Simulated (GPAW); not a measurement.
**Cs2O (R-3m): changed settings of a GW run in GPAW**

A base run on Cs2O (R-3m), then changed inputs.

Main program and level: GPAW 26.7.0; LDA and many-body steps on it, plane waves.

### Step 1. Starting point

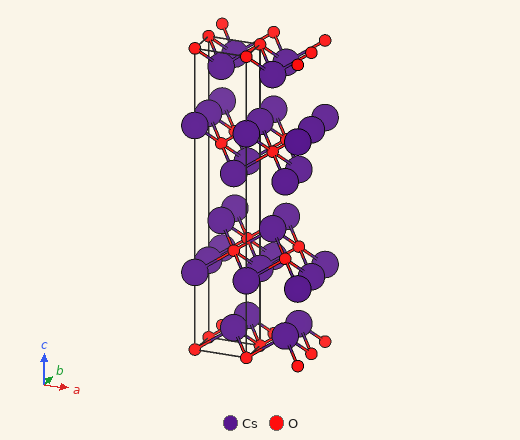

The cell as given, slightly off an axis (caesium purple, oxygen red). 2×2×1 cells are drawn. This picture shows the conventional cell, with its axes. Bonds to atoms that aren't drawn are left out. Some periodic images of atoms are drawn too.

Coordinates:

```
Cs O
1.0
     2.12800    1.22860    6.33000
    -2.12800    1.22860    6.33000
     0.00000   -2.45720    6.33000
Cs O
2 1
Cartesian
  0.0000 0.0000 4.8614
  0.0000 0.0000 14.1286
  0.0000 0.0000 0.0000
```

The cell and positions come from the Crystallography Open Database and are kept as given unless a step says otherwise. Spin-orbit coupling is left out unless a step names it.

### Step 2. Base

This step: GPAW 26.7.0; G0W0 on LDA, plane waves, PAW.

Now the one-shot GW correction: screening in the RPA, then the self-energy of the levels asked for.

Input file run.py:

```python
import json
import numpy as np
from gpaw.mpi import world
from gpaw.response.g0w0 import G0W0

gw = G0W0('full.gpw',
    filename='gw',
    kpts=[0, 6],
    bands=(10, 14),
    ecut=30,
    nbands=37,
    integrate_gamma='WS',
    ppa=True)
gw.calculate()
res = {mode: {k: v for k, v in r.items() if k != 'sigma_eskwn'}
       for mode, r in gw.all_results.items()}

if world.rank == 0:
    with open('result.json', 'w') as f:
        json.dump(res, f, default=lambda x: x.tolist())
```

Started as:

```
$ mpirun -n 4 gpaw python run.py
```

Numbers of over 12 decimals in the logs are rounded to 6 here.

Log:

```text
Using integrator: PointIntegrator
FrequencyGridDescriptor(from 0.000+0.000j to 0.000+27.211j eV, 2 points)
Nonperiodic BCs:  [False False False]
Using integrator: PointIntegrator
FrequencyGridDescriptor(from 0.000+0.000j to 0.000+27.211j eV, 2 points)
Nonperiodic BCs:  [False False False]
  ___  _ _ _
 |   || | | |
 | | || | | |
 |__ ||_____|
 |___|

BZ k-points: Symmetries present (total): 12

  [... matrices ...]
64 k-points: 4 x 4 x 4 Monkhorst-Pack grid + [1/8,1/8,1/8]
13 k-points in the irreducible part of the Brillouin zone
       k-points in crystal coordinates                weights
   0:     0.00000000    0.00000000    0.00000000          1/64
   1:     0.25000000    0.00000000   -0.25000000          6/64
   2:     0.25000000    0.00000000    0.00000000          6/64
   3:     0.25000000    0.25000000   -0.25000000          6/64
   4:     0.25000000    0.25000000    0.00000000          6/64
   5:     0.25000000    0.25000000    0.25000000          2/64
   6:     0.50000000    0.00000000    0.00000000          3/64
   7:     0.50000000    0.25000000   -0.25000000          6/64
   8:     0.50000000    0.25000000    0.00000000         12/64
   9:     0.50000000    0.25000000    0.25000000          6/64
          ...
  12:     0.50000000    0.50000000    0.50000000          1/64

Distributing spins, k-points and bands (1 x 2 x 4) over 4 processes
Number of blocks: 1

Quasi particle states:
k-points (IBZ indices): [0, 6]
Band range: (10, 14)
  [... matrices ...]
Computational parameters:
Plane wave cut-off: 30 eV
Number of bands: 37
Coulomb cutoff: None
Broadening: 0.1 eV

fxc modes: GW
Kernel: RPA
Using Godby-Needs plasmon-pole approximation:
  Fitting energy: i*E0, E0 = 1.000 Hartree
Summing all q:

Calculating screened Coulomb potential
No Coulomb truncation
FrequencyGridDescriptor(from 0.000+0.000j to 0.000+27.211j eV, 2 points)
Removing empty qpoint cache files...

Calculating chi0 body with:
    Ground state adapter containing:
    Number of spins: 1
    Number of kpoints: 64
    Number of irreducible kpoints: 13
    Number of completely occupied states: 12
    Number of partially occupied states: 12
    Occupied states memory: 11.71875 M / cpu

    Linear response parametrization:
    q_c: [0.0, 0.0, 0.0]
    Number of frequency points: 2
    Planewave cutoff: 30.0
    Number of bands: 37
    Number of planewaves: 29
    Broadening (eta): 1e-06
    comm.size: 4
    kncomm.size: 4
    blockcomm.size: 1

    Memory estimate of potentially large arrays:
        chi0_wGG: 0.025665 M / cpu
Integrating chi0 body.

Symmetries of q_c:
    Direct symmetries (Uq -> q): 12
    Indirect symmetries (TUq -> q): 0
In total 12 allowed symmetries.

  [... matrices ...]
13 groups of equivalent kpoints. 79.6875% reduction.

Integral kind: response function
Integrating chi0 head and wings.

Symmetries of q_c:
    Direct symmetries (Uq -> q): 12
    Indirect symmetries (TUq -> q): 0
In total 12 allowed symmetries.

  [... matrices ...]
13 groups of equivalent kpoints. 79.6875% reduction.

Integral kind: response function wings

Calculating chi0 body with:
    Ground state adapter containing:
    Number of spins: 1
    Number of kpoints: 64
    Number of irreducible kpoints: 13
    Number of completely occupied states: 12
    Number of partially occupied states: 12
    Occupied states memory: 11.71875 M / cpu

    Linear response parametrization:
[... the further q-points ...]

Results:
f:      Occupation numbers
eps:     KS-eigenvalues [eV]
vxc:     KS vxc [eV]
exx:     Exact exchange [eV]
sigma:   Self-energies [eV]
dsigma:  Self-energy derivatives
Z:       Renormalization factors
qp:      QP-energies [eV]

k-point 0 (0): (0.000, 0.000, 0.000)                GW
band       f     eps     vxc     exx   sigma  dsigma       Z      qp
                                                                   GW
  10   1.000   4.502 -17.801 -22.489   4.698  -0.357   0.737   4.510
  11   1.000   4.502 -17.801 -22.489   4.698  -0.357   0.737   4.510
  12   0.000   6.078  -8.881  -4.831  -2.883  -0.185   0.844   7.063
  13   0.000   8.677 -12.075  -8.025  -2.382  -0.220   0.819  10.043

k-point 1 (6): (0.500, 0.000, 0.000)                GW
band       f     eps     vxc     exx   sigma  dsigma       Z      qp
                                                                   GW
  10   1.000   4.884 -18.752 -23.384   4.705  -0.347   0.742   4.938
  11   1.000   5.133 -19.029 -23.433   4.516  -0.337   0.748   5.217
  12   0.000   8.026  -9.709  -5.662  -2.734  -0.199   0.834   9.122
  13   0.000   8.347  -9.430  -4.841  -2.968  -0.191   0.840   9.708
```

Run time: 60 s. Hardware: 4 MPI ranks of Arm Neoverse V1, shared host; peak memory 2.2 GiB; 4 min of CPU time.

Numbers from this step:

| Quantity | Value |
| --- | --- |
| G0W0 gap on the points computed | 1.846 eV |
| least direct G0W0 gap on the computed points | 2.553 eV |
| Z at the valence top | 0.7479 |
| Z at the conduction bottom | 0.8439 |
| starting gap on the mesh | 0.9453 eV |
| k of the valence top | 0.5, 0, 0 |
| k of the conduction bottom | 0, 0, 0 |

The gap on the mesh goes from 0.95 eV to 1.85 eV, a correction of +0.90 eV.

### Step 3. Point outside the list

Changes to run.py since step 2:

```diff
@@ -7,6 +7,6 @@
     filename='gw',
-    kpts=[0, 6],
+    kpts=[18],
     bands=(10, 14),
-    ecut=30,
-    nbands=37,
+    ecut=40,
+    nbands=57,
     integrate_gamma='WS',
```

Started as:

```
$ mpirun -n 4 gpaw python run.py
```

Log:

```text
Using integrator: PointIntegrator
FrequencyGridDescriptor(from 0.000+0.000j to 0.000+27.211j eV, 2 points)
Nonperiodic BCs:  [False False False]
Using integrator: PointIntegrator
FrequencyGridDescriptor(from 0.000+0.000j to 0.000+27.211j eV, 2 points)
Nonperiodic BCs:  [False False False]
  ___  _ _ _
 |   || | | |
 | | || | | |
 |__ ||_____|
 |___|

--- the script ended with ---
IndexError: index 18 is out of bounds for axis 0 with size 13
```

Wall time 12 s (4 MPI ranks); peak memory 0.68 GiB.

The run stopped with an error after 12 s.

The program's words: IndexError: index 18 is out of bounds for axis 0 with size 13

The fault put into this input: point outside the list.

### Step 4. Side by side

Times are wall times on 4 MPI ranks of Arm Neoverse V1, shared host, good to a factor of about two.

| run | mesh | bands | screening cutoff (eV) | DFT gap (eV) | gap on the mesh (eV) | direct (eV) | time |
| --- | --- | --- | --- | --- | --- | --- | --- |
| base | 4×4×4 | 37 | 30 | 0.945 | 1.846 | 2.553 | 60 s |

### Step 5. Results

```
base         : 1.846 eV
known limits : not at the basis limit; no spin-orbit coupling
```

What this shows: Bands and cutoff are finite, so the gap is not at the basis limit. The miss can reach some tenths of an eV and take either sign; the mesh is an error of its own. These stock PAW sets were not made for GW. In the G0W0 run levels were corrected at 2 k points alone, so a gap called «on the mesh» is the least over those, and an edge elsewhere would be missed. Mesh or cutoff lie under what a gap needs, so these runs test behaviour and cost; their gaps are not to be quoted. The many-body steps are scalar-relativistic: spin-orbit coupling is not in them.

[Paths, hosts, dates, memory and timing lines, banners, echoed tables and standing remarks are left out of the program output.]

[Logs are printed without paths, hosts, clocks, repeated set-up lines and the standing remarks that a program may print on its own settings, such as how far it seeks lower states.]

[Runs of the session that timed out or met a known fault of the program may be left out.]

[Hosts, paths, dates, database ids (printed as entryN), source tags and the programs' standing remarks are cut or masked in the printed files.]
